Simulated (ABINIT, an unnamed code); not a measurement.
# Quasiparticle gap of AlP (P6_3mc) in ABINIT, part 2 of 3

How does a plane-wave GW calculation on AlP (P6_3mc) run from the first input to the gap?

ABINIT 10.8.3.22 (patched build); LDA and many-body steps on it, plane waves. Known limits of the many-body steps: not at the basis limit; coarse k mesh.

So far. Step 2 (Ground state): The gap is indirect, with the least direct gap 0.45 eV higher.

### 3. Bands along the symmetry lines

Level of this step: DFT, LDA, plane waves, norm-conserving pseudopotentials (ABINIT).

The cheap functional maps the bands first; the places of the edges decide which points the dearer methods must see.

run.abi reads:

```
acell 3*1.0 Angstrom
rprim 
  3.863482788917 0.000000000021 0.000000000000
  -1.931741394477 3.345874242275 0.000000000000
  0.000000000000 0.000000000000 6.341443150000
ntypat 2
znucl 13 15
natom 4
typat 1 1 2 2
xred 
  0.333333333333 0.666666666667 0.000069000000
  0.666666666667 0.333333333333 0.500069000000
  0.333333333333 0.666666666667 0.374931000000
  0.666666666667 0.333333333333 0.874931000000
pp_dirpath "pseudos"
pseudos "Al.upf, P.upf"
ecut 18
iscf -2
irdden 1
kptopt 0
nkpt 75
kpt 
  0.00000000 0.00000000 0.00000000
  0.06250000 0.00000000 0.00000000
  0.12500000 0.00000000 0.00000000
  0.18750000 0.00000000 0.00000000
  0.25000000 0.00000000 0.00000000
  0.31250000 0.00000000 0.00000000
  0.37500000 0.00000000 0.00000000
  0.43750000 0.00000000 0.00000000
  0.50000000 0.00000000 0.00000000
  0.47916667 0.04166667 0.00000000
  0.45833333 0.08333333 0.00000000
  0.43750000 0.12500000 0.00000000
  0.41666666 0.16666666 0.00000000
  0.39583333 0.20833333 0.00000000
  0.37500000 0.25000000 0.00000000
  0.35416666 0.29166666 0.00000000
  0.33333333 0.33333333 0.00000000
  0.29166666 0.29166666 0.00000000
  0.25000000 0.25000000 0.00000000
  0.20833333 0.20833333 0.00000000
  0.16666666 0.16666666 0.00000000
  0.12500000 0.12500000 0.00000000
  0.08333333 0.08333333 0.00000000
  0.04166667 0.04166667 0.00000000
  0.00000000 0.00000000 0.00000000
  0.00000000 0.00000000 0.06250000
  0.00000000 0.00000000 0.12500000
  0.00000000 0.00000000 0.18750000
  0.00000000 0.00000000 0.25000000
  0.00000000 0.00000000 0.31250000
  0.00000000 0.00000000 0.37500000
  0.00000000 0.00000000 0.43750000
  0.00000000 0.00000000 0.50000000
  0.06250000 0.00000000 0.50000000
  0.12500000 0.00000000 0.50000000
  0.18750000 0.00000000 0.50000000
  0.25000000 0.00000000 0.50000000
  0.31250000 0.00000000 0.50000000
  0.37500000 0.00000000 0.50000000
  0.43750000 0.00000000 0.50000000
  0.50000000 0.00000000 0.50000000
  0.47916667 0.04166667 0.50000000
  0.45833333 0.08333333 0.50000000
  0.43750000 0.12500000 0.50000000
  0.41666666 0.16666666 0.50000000
  0.39583333 0.20833333 0.50000000
  0.37500000 0.25000000 0.50000000
  0.35416666 0.29166666 0.50000000
  0.33333333 0.33333333 0.50000000
  0.29166666 0.29166666 0.50000000
  0.25000000 0.25000000 0.50000000
  0.20833333 0.20833333 0.50000000
  0.16666666 0.16666666 0.50000000
  0.12500000 0.12500000 0.50000000
  0.08333333 0.08333333 0.50000000
  0.04166667 0.04166667 0.50000000
  0.00000000 0.00000000 0.50000000
  0.50000000 0.00000000 0.50000000
  0.50000000 0.00000000 0.43750000
  0.50000000 0.00000000 0.37500000
  0.50000000 0.00000000 0.31250000
  0.50000000 0.00000000 0.25000000
  0.50000000 0.00000000 0.18750000
  0.50000000 0.00000000 0.12500000
  0.50000000 0.00000000 0.06250000
  0.50000000 -0.00000000 0.00000000
  0.33333333 0.33333333 0.50000000
  0.33333333 0.33333333 0.43750000
  0.33333333 0.33333333 0.37500000
  0.33333333 0.33333333 0.31250000
  0.33333333 0.33333333 0.25000000
  0.33333333 0.33333333 0.18750000
  0.33333333 0.33333333 0.12500000
  0.33333333 0.33333333 0.06250000
  0.33333333 0.33333333 0.00000000
istwfk *1
nband 15
nbdbuf 2
tolwfr 1e-08
nstep 40
prtwf 0
prtvol 0
indata_prefix "in"
outdata_prefix "out"
tmpdata_prefix "tmp"
```

Started as:

```
> abinit run.abi > log
```

Numbers of over 12 decimals in the logs are rounded to 6 here.

The log of the run:

```text
.Version 10.8.3.22 of ABINIT. v10.8.2 released Aug 2026.

 Symmetries : space group P6_3 m c (#186); Bravais hP (primitive hexag.)
[... echo of the input left out ...]
== DATASET  1 ==================================================================
-   mpi_nproc: 1, omp_nthreads: -1 (-1 if OMP is not activated)

--- !DatasetInfo
iteration_state: {dtset: 1, }
dimensions: {natom: 4, nkpt: 75, mband: 15, nsppol: 1, nspinor: 1, nspden: 1, mpw: 2045, }
cutoff_energies: {ecut:  18.0, pawecutdg:  -1.0, }
electrons: {nelect:   1.60000000E+01, charge:   0.00000000E+00, occopt:   1.00000000E+00, tsmear:   1.00000000E-02, }

 Real(R)+Recip(G) space primitive vectors, cartesian coordinates (Bohr,Bohr^-1):
 R(1)=  7.3009244  0.0000000  0.0000000  G(1)=  0.1369690  0.0790791  0.0000000
 R(2)= -3.6504622  6.3227860  0.0000000  G(2)=  0.0000000  0.1581581  0.0000000
 R(3)=  0.0000000  0.0000000 11.9835908  G(3)=  0.0000000  0.0000000  0.0834474
 Unit cell volume ucvol=  5.5318870E+02 bohr^3
 Angles (23,13,12)=  9.00000000E+01  9.00000000E+01  1.20000000E+02 degrees

 getcut: wavevector=  0.0000  0.0000  0.0000  ngfft=  30  30  48
         ecut(hartree)=     18.000   => boxcut(ratio)=   2.09726

--- Pseudopotential description ------------------------------------------------
- Al Generated using ONCVPSP code by D. R. Hamann
- 13.00000   3.00000  180309                  znucl, zion, pspdat
12 -1012 2 -1 1854                            pspcod,pspxc,lmax,lloc,mmax
     nproj     2     2     2
  pspatm : epsatm=    0.57439143
         --- l  ekb(1:nproj) -->
             0    5.725870    0.726131
             1    6.190420    0.914022
             2   -4.229503   -0.925599
 pspatm: atomic psp has been read  and splines computed

- P Generated using ONCVPSP code by D. R. Hamann
- 15.00000   5.00000  180309                  znucl, zion, pspdat
12 -1012 2 -1 1298                            pspcod,pspxc,lmax,lloc,mmax
     nproj     2     2     2
  pspatm : epsatm=    7.03163270
         --- l  ekb(1:nproj) -->
[...]
pspatm: atomic psp has been read  and splines computed

--------------------------------------------------------------------------------

================================================================================
 prteigrs : about to open file out_EIG
 Non-SCF case, kpt    1 (  0.00000  0.00000  0.00000), residuals and eigenvalues=
  3.92E-09  4.94E-09  3.24E-09  3.22E-09  7.61E-09  2.46E-09  4.23E-09  7.47E-09
  5.73E-09  4.76E-09  5.08E-09  5.87E-09  3.69E-09  3.87E-07  8.69E-06
 -2.7416E-01 -2.1250E-01 -5.6472E-02  1.1733E-01  1.1733E-01  1.4737E-01
  1.5160E-01  1.5160E-01  2.3453E-01  2.6361E-01  3.0418E-01  3.0418E-01
[...]
Non-SCF case, kpt    2 (  0.06250  0.00000  0.00000), residuals and eigenvalues=
  9.52E-09  3.89E-09  3.92E-09  7.70E-09  2.31E-09  3.15E-09  8.28E-09  8.54E-09
[...]
Non-SCF case, kpt   74 (  0.33333  0.33333  0.06250), residuals and eigenvalues=
[...]
Non-SCF case, kpt   75 (  0.33333  0.33333  0.00000), residuals and eigenvalues=
[...]
-1.9496E-01 -1.9496E-01 -2.0085E-02 -2.0085E-02 -7.3209E-04  5.5162E-02
  5.5162E-02  6.1279E-02  2.2885E-01  3.7239E-01  3.7239E-01  3.7427E-01
[...]
--- !ResultsGS
iteration_state: {dtset: 1, }
comment   : Summary of ground state results
lattice_vectors:
- [  7.3009244,   0.0000000,   0.0000000, ]
- [ -3.6504622,   6.3227860,   0.0000000, ]
- [  0.0000000,   0.0000000,  11.9835908, ]
lattice_lengths: [   7.30092,    7.30092,   11.98359, ]
lattice_angles: [ 90.000,  90.000, 120.000, ] # degrees, (23, 13, 12)
lattice_volume:   5.5318870E+02
convergence: {deltae:  0.000E+00, res2:  0.000E+00, residm:  9.994E-09, diffor:  0.000E+00, }
etotal    :  -1.87230185E+01
entropy   :   0.00000000E+00
fermie    :   1.51598032E-01
cartesian_stress_tensor: null
pressure_GPa: null
xred      :
- [  3.3333E-01,   6.6667E-01,   6.9000E-05, Al]
- [  6.6667E-01,   3.3333E-01,   5.0007E-01, Al]
- [  3.3333E-01,   6.6667E-01,   3.7493E-01,  P]
- [  6.6667E-01,   3.3333E-01,   8.7493E-01,  P]
cartesian_forces: null
force_length_stats: {min: null, max: null, mean: null, }

 Integrated electronic density in atomic spheres:
 ------------------------------------------------
 Atom  Sphere_radius  Integrated_density
[...]
================================================================================

 ----iterations are completed or convergence reached----

 Mean square residual over all n,k,spin=   57.390E-10; max=  99.942E-10
 reduced coordinates (array xred) for    4 atoms
[...]
0.333333333333      0.666666666667      0.374931000000
       0.666666666667      0.333333333333      0.874931000000

 cartesian coordinates (angstrom) at end:
    1     -1.233e-11     2.230583     0.00043756
    2      1.931741     1.115291     3.171159
    3     -1.233e-11     2.230583     2.377604
    4      1.931741     1.115291     5.548325
 length scales=  1.889726125908  1.889726125908  1.889726125908 bohr
              =  1.000000000000  1.000000000000  1.000000000000 angstroms
 prteigrs : about to open file out_EIG
 Eigenvalues (hartree) for nkpt=  75  k points:
 kpt#   1, nband= 15, wtk=  1.00000, kpt=  0.0000  0.0000  0.0000 (reduced coord)
[...]
kpt#   2, nband= 15, wtk=  1.00000, kpt=  0.0625  0.0000  0.0000 (reduced coord)
[...]
kpt#   3, nband= 15, wtk=  1.00000, kpt=  0.1250  0.0000  0.0000 (reduced coord)
[...]
kpt#  74, nband= 15, wtk=  1.00000, kpt=  0.3333  0.3333  0.0625 (reduced coord)
  -0.19489   -0.19489   -0.02131   -0.02131   -0.00033    0.05719    0.05719    0.06027
   0.23076    0.36062    0.36062    0.37422    0.39341    0.39341    0.43507
 kpt#  75, nband= 15, wtk=  1.00000, kpt=  0.3333  0.3333  0.0000 (reduced coord)
  -0.19496   -0.19496   -0.02009   -0.02009   -0.00073    0.05516    0.05516    0.06128
   0.22885    0.37239    0.37239    0.37427    0.38796    0.38796    0.42825

== END DATASET(S) ==============================================================
================================================================================

 -outvars: echo values of variables after computation  --------
            nband          15
             nkpt          75
          spgroup         186
 [... the other variables as echoed above ...]

 Calculation completed.
```

This step gave:

```
gap                        : 1.808 eV
k of the valence top       : 0, 0, 0
k of the conduction bottom : 0.5, 0, 0
least direct gap           : 2.257 eV
```

The gap is 1.808 eV, as in the run before at this level.

The electronic bands at the labelled points (eV, zero at the top of the highest filled band; v1 is the highest filled band, c1 the lowest empty one):

```tsv
point	v4	v3	v2	v1	c1	c2	c3	c4
Γ	-0.93	-0.12	0.00	0.00	2.26	3.05	4.15	4.15
M	-3.54	-2.20	-2.07	-0.86	1.81	3.27	3.87	4.65
K	-4.15	-2.62	-2.62	-2.46	2.10	6.01	6.01	6.06
Γ	-0.93	-0.12	0.00	0.00	2.26	3.05	4.15	4.15
A	-0.51	-0.51	-0.51	-0.51	3.08	3.08	4.67	4.67
L	-1.67	-1.67	-1.64	-1.64	2.17	2.17	3.18	3.18
H	-3.49	-3.49	-1.24	-1.24	2.99	2.99	4.60	4.60
A	-0.51	-0.51	-0.51	-0.51	3.08	3.08	4.67	4.67
jump to L	-1.67	-1.67	-1.64	-1.64	2.17	2.17	3.18	3.18
M	-3.54	-2.20	-2.07	-0.86	1.81	3.27	3.87	4.65
jump to H	-3.49	-3.49	-1.24	-1.24	2.99	2.99	4.60	4.60
K	-4.15	-2.62	-2.62	-2.46	2.10	6.01	6.01	6.06
```

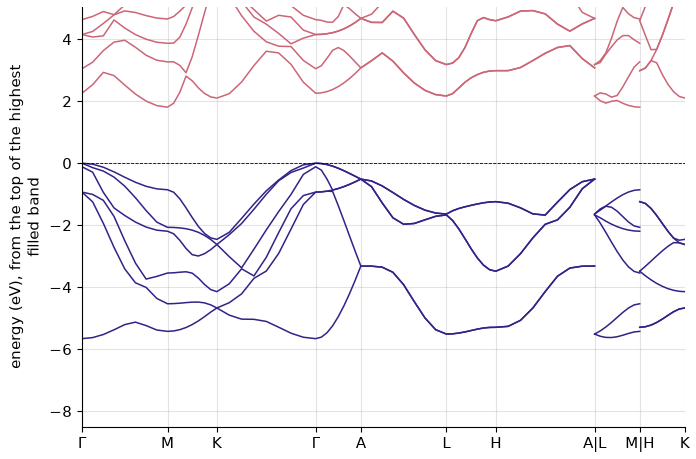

Electronic bands along the path; lines of filled and empty bands in two colours.

### 4. Empty states on the mesh, 3×3×2 mesh, 70 bands

The sums over transitions need many empty states on a uniform mesh; this step solves for them.

run.abi reads:

```
acell 3*1.0 Angstrom
rprim 
  3.863482788917 0.000000000021 0.000000000000
  -1.931741394477 3.345874242275 0.000000000000
  0.000000000000 0.000000000000 6.341443150000
ntypat 2
znucl 13 15
natom 4
typat 1 1 2 2
xred 
  0.333333333333 0.666666666667 0.000069000000
  0.666666666667 0.333333333333 0.500069000000
  0.333333333333 0.666666666667 0.374931000000
  0.666666666667 0.333333333333 0.874931000000
pp_dirpath "pseudos"
pseudos "Al.upf, P.upf"
ecut 18
ngkpt 3 3 2
nshiftk 1
shiftk 0 0 0
kptopt 1
chksymbreak 0
iscf -2
irdden 1
istwfk *1
nband 70
nbdbuf 6
tolwfr 1e-09
nstep 60
prtvol 0
indata_prefix "in"
outdata_prefix "out"
tmpdata_prefix "tmp"
```

Started as:

```
> abinit run.abi > log
```

The log of the run:

```text
.Version 10.8.3.22 of ABINIT. v10.8.2 released Aug 2026.

 Symmetries : space group P6_3 m c (#186); Bravais hP (primitive hexag.)
[... echo of the input left out ...]
== DATASET  1 ==================================================================
-   mpi_nproc: 1, omp_nthreads: -1 (-1 if OMP is not activated)

--- !DatasetInfo
iteration_state: {dtset: 1, }
dimensions: {natom: 4, nkpt: 6, mband: 70, nsppol: 1, nspinor: 1, nspden: 1, mpw: 2040, }
cutoff_energies: {ecut:  18.0, pawecutdg:  -1.0, }
electrons: {nelect:   1.60000000E+01, charge:   0.00000000E+00, occopt:   1.00000000E+00, tsmear:   1.00000000E-02, }

 Real(R)+Recip(G) space primitive vectors, cartesian coordinates (Bohr,Bohr^-1):
 R(1)=  7.3009244  0.0000000  0.0000000  G(1)=  0.1369690  0.0790791  0.0000000
 R(2)= -3.6504622  6.3227860  0.0000000  G(2)=  0.0000000  0.1581581  0.0000000
 R(3)=  0.0000000  0.0000000 11.9835908  G(3)=  0.0000000  0.0000000  0.0834474
 Unit cell volume ucvol=  5.5318870E+02 bohr^3
 Angles (23,13,12)=  9.00000000E+01  9.00000000E+01  1.20000000E+02 degrees

 getcut: wavevector=  0.0000  0.0000  0.0000  ngfft=  30  30  48
         ecut(hartree)=     18.000   => boxcut(ratio)=   2.09726

--- Pseudopotential description ------------------------------------------------
- Al Generated using ONCVPSP code by D. R. Hamann
- 13.00000   3.00000  180309                  znucl, zion, pspdat
12 -1012 2 -1 1854                            pspcod,pspxc,lmax,lloc,mmax
     nproj     2     2     2
  pspatm : epsatm=    0.57439143
         --- l  ekb(1:nproj) -->
             0    5.725870    0.726131
             1    6.190420    0.914022
             2   -4.229503   -0.925599
 pspatm: atomic psp has been read  and splines computed

- P Generated using ONCVPSP code by D. R. Hamann
- 15.00000   5.00000  180309                  znucl, zion, pspdat
12 -1012 2 -1 1298                            pspcod,pspxc,lmax,lloc,mmax
     nproj     2     2     2
  pspatm : epsatm=    7.03163270
         --- l  ekb(1:nproj) -->
[...]
pspatm: atomic psp has been read  and splines computed

--------------------------------------------------------------------------------

================================================================================
 prteigrs : about to open file out_EIG
 Non-SCF case, kpt    1 (  0.00000  0.00000  0.00000), residuals and eigenvalues=
  5.94E-11  8.10E-10  3.17E-10  1.30E-10  5.91E-10  1.03E-10  7.10E-11  2.34E-10
  1.43E-10  1.82E-10  9.25E-11  7.86E-10  2.41E-10  1.09E-10  1.89E-10  1.03E-10
  3.38E-10  2.52E-10  2.11E-10  1.37E-10  2.18E-10  2.17E-10  2.20E-10  9.10E-11
[...]
7.47E-10  1.00E-06  9.28E-10  1.11E-06  1.96E-05  5.57E-05
 -2.7416E-01 -2.1250E-01 -5.6472E-02  1.1733E-01  1.1733E-01  1.4737E-01
  1.5160E-01  1.5160E-01  2.3453E-01  2.6361E-01  3.0418E-01  3.0418E-01
[...]
1.4983E+00  1.4983E+00  1.5141E+00  1.5259E+00  1.5629E+00  1.5629E+00
  1.5751E+00  1.5751E+00  1.5919E+00  1.6014E+00
 prteigrs : prtvol=0 or 1, do not print more k-points.

--- !ResultsGS
iteration_state: {dtset: 1, }
comment   : Summary of ground state results
lattice_vectors:
- [  7.3009244,   0.0000000,   0.0000000, ]
- [ -3.6504622,   6.3227860,   0.0000000, ]
- [  0.0000000,   0.0000000,  11.9835908, ]
lattice_lengths: [   7.30092,    7.30092,   11.98359, ]
lattice_angles: [ 90.000,  90.000, 120.000, ] # degrees, (23, 13, 12)
lattice_volume:   5.5318870E+02
convergence: {deltae:  0.000E+00, res2:  0.000E+00, residm:  9.998E-10, diffor:  0.000E+00, }
etotal    :  -1.87230185E+01
entropy   :   0.00000000E+00
fermie    :   1.51598032E-01
cartesian_stress_tensor: null
pressure_GPa: null
xred      :
- [  3.3333E-01,   6.6667E-01,   6.9000E-05, Al]
- [  6.6667E-01,   3.3333E-01,   5.0007E-01, Al]
- [  3.3333E-01,   6.6667E-01,   3.7493E-01,  P]
- [  6.6667E-01,   3.3333E-01,   8.7493E-01,  P]
cartesian_forces: null
force_length_stats: {min: null, max: null, mean: null, }

 Integrated electronic density in atomic spheres:
 ------------------------------------------------
 Atom  Sphere_radius  Integrated_density
[...]
================================================================================

 ----iterations are completed or convergence reached----

 Mean square residual over all n,k,spin=   44.122E-11; max=  99.983E-11
 reduced coordinates (array xred) for    4 atoms
[...]
0.333333333333      0.666666666667      0.374931000000
       0.666666666667      0.333333333333      0.874931000000

 cartesian coordinates (angstrom) at end:
    1     -1.233e-11     2.230583     0.00043756
    2      1.931741     1.115291     3.171159
    3     -1.233e-11     2.230583     2.377604
    4      1.931741     1.115291     5.548325
 length scales=  1.889726125908  1.889726125908  1.889726125908 bohr
              =  1.000000000000  1.000000000000  1.000000000000 angstroms
 prteigrs : about to open file out_EIG
 Eigenvalues (hartree) for nkpt=   6  k points:
 kpt#   1, nband= 70, wtk=  0.05556, kpt=  0.0000  0.0000  0.0000 (reduced coord)
[...]
1.24499    1.26192    1.32859    1.33606    1.33606    1.34573    1.34573    1.36390
   1.41208    1.41208    1.47496    1.47496    1.49832    1.49832    1.51409    1.52585
   1.56287    1.56288    1.57515    1.57515    1.59194    1.60141
 prteigrs : prtvol=0 or 1, do not print more k-points.

== END DATASET(S) ==============================================================
================================================================================

 -outvars: echo values of variables after computation  --------
            nband          70
             nkpt           6
          spgroup         186
 [... the other variables as echoed above ...]

 Calculation completed.
```

Numbers from this step:

* gap: 2.102 eV
* k of the valence top: 0, 0, 0
* k of the conduction bottom: 0.3333, 0.3333, 0
* least direct gap: 2.257 eV
* k points computed: 6
* lowest point of the top converged band, above the valence top: 35.54 eV

On this mesh the gap is 2.102 eV. The earlier step found 1.808 eV, so this mesh misses an edge.

### 5. Screening, 3×3×2 mesh, 64 bands, screening to 98 eV

The RPA dielectric matrix is built and inverted for each q.

This step: RPA screening on LDA, plane waves, norm-conserving pseudopotentials.

run.abi, as its differences from that of step 4:

```diff
@@ -22,10 +22,11 @@
 chksymbreak 0
-iscf -2
-irdden 1
 istwfk *1
-nband 70
-nbdbuf 6
-tolwfr 1e-09
-nstep 60
-prtvol 0
+occopt 1
+irdwfk 1
+optdriver 3
+nband 64
+ecuteps 3.6
+inclvkb 2
+awtr 1
+symchi 1
 indata_prefix "in"
```

Started as:

```
> abinit run.abi > log
```

The log of the run:

```text
.Version 10.8.3.22 of ABINIT. v10.8.2 released Aug 2026.

 Symmetries : space group P6_3 m c (#186); Bravais hP (primitive hexag.)
[... echo of the input left out ...]
== DATASET  1 ==================================================================
-   mpi_nproc: 1, omp_nthreads: -1 (-1 if OMP is not activated)

--- !DatasetInfo
iteration_state: {dtset: 1, }
dimensions: {natom: 4, nkpt: 6, mband: 64, nsppol: 1, nspinor: 1, nspden: 1, mpw: 2040, }
cutoff_energies: {ecut:  18.0, pawecutdg:  -1.0, }
electrons: {nelect:   1.60000000E+01, charge:   0.00000000E+00, occopt:   1.00000000E+00, tsmear:   1.00000000E-02, }

 SCREENING: Calculation of the susceptibility and dielectric matrices

 Based on a program developped by R.W. Godby, V. Olevano, G. Onida, and L. Reining.
 Incorporated in ABINIT by V. Olevano, G.-M. Rignanese, and M. Torrent.
.Using double precision arithmetic ; gwpc =  8

[... cell and pseudopotentials left out ...]
--------------------------------------------------------------------------------

 ==== K-mesh for the wavefunctions ====
 Number of points in the irreducible wedge :     6
[... list of points left out ...]
 Together with 12 symmetry operations and time-reversal symmetry
 yields    18 points in the full Brillouin Zone.

 ==== Q-mesh for the screening function ====
 Number of points in the irreducible wedge :     6
[... list of points left out ...]
 Together with 12 symmetry operations and time-reversal symmetry
 yields    18 points in the full Brillouin Zone.

 setmesh: FFT mesh size selected  =    18x   18x   36
          total number of points  =        11664

 vcoul_init : cutoff-mode = AUXILIARY_FUNCTION
 q-points for optical limit:   1
     1)      0.000010    0.000020    0.000030

- screening: taking advantage of time-reversal symmetry
- Maximum band index for partially occupied states nbvw = 8
- Remaining bands to be divided among processors   nbcw = 56
- Number of bands treated by each node ~56

 Number of electrons calculated from density =   16.0000; Expected =   16.0000
 average of density, n =  0.028923
 r_s =    2.0209
 omega_plasma =   16.4051 [eV]

 calculating chi0 at frequencies [eV] :
  1    0.000000E+00    0.000000E+00
  2    0.000000E+00    1.640510E+01

--------------------------------------------------------------------------------
  q-point number  1        q = ( 0.000000, 0.000000, 0.000000) [r.l.u.]
--------------------------------------------------------------------------------
[... chi0 elements left out ...]
 For q-point:  0.000010 0.000020 0.000030
  dielectric constant =  11.8326
  dielectric constant without local fields =  13.5556

  Average fulfillment of the sum rule on Im[epsilon] for q-point    1 :     70.55  [%]
[... wings left out ...]
  q-point number  2        q = ( 0.333333, 0.000000, 0.000000) [r.l.u.]
--------------------------------------------------------------------------------
[... chi0 elements left out ...]
  Average fulfillment of the sum rule on Im[epsilon] for q-point    2 :     76.42  [%]

 [... 4 further q-points ...]
```

This step gave:

```yaml
eps_infinity_with_local_fields_on_this_mesh_along_the_program_s_q_direction: 11.83
the_same_without_local_fields: 13.56
plasma_frequency: 16.41 eV
plane_waves_in_the_screening_matrix: 185
```

Local fields lower ε∞ by 13 %. On a Γ-centred mesh this coarse the value itself is usually too large, while a short band sum pulls it down.

(Continued in part 3 of 3.)

[Paths, hosts, dates, memory and timing lines, banners, echoed tables and standing remarks are left out of the program output.]

[Logs are printed without paths, hosts, clocks, repeated set-up lines and the standing remarks that a program may print on its own settings, such as how far it seeks lower states.]

[Runs of the session that timed out or met a known fault of the program may be left out.]

[Hosts, paths, dates, database ids (printed as entryN), source tags and the programs' standing remarks are cut or masked in the printed files.]

[G0W0 gaps are taken among the corrected bands and points alone; a level outside them can change the order at an edge.]

[Where the unnamed code stands beside ABINIT at settings called matched, ABINIT's density can come from a denser mesh and the files from another edition; pairs whose starting gaps differed by over 0.03 eV were left out, so agreement reads better than it is.]
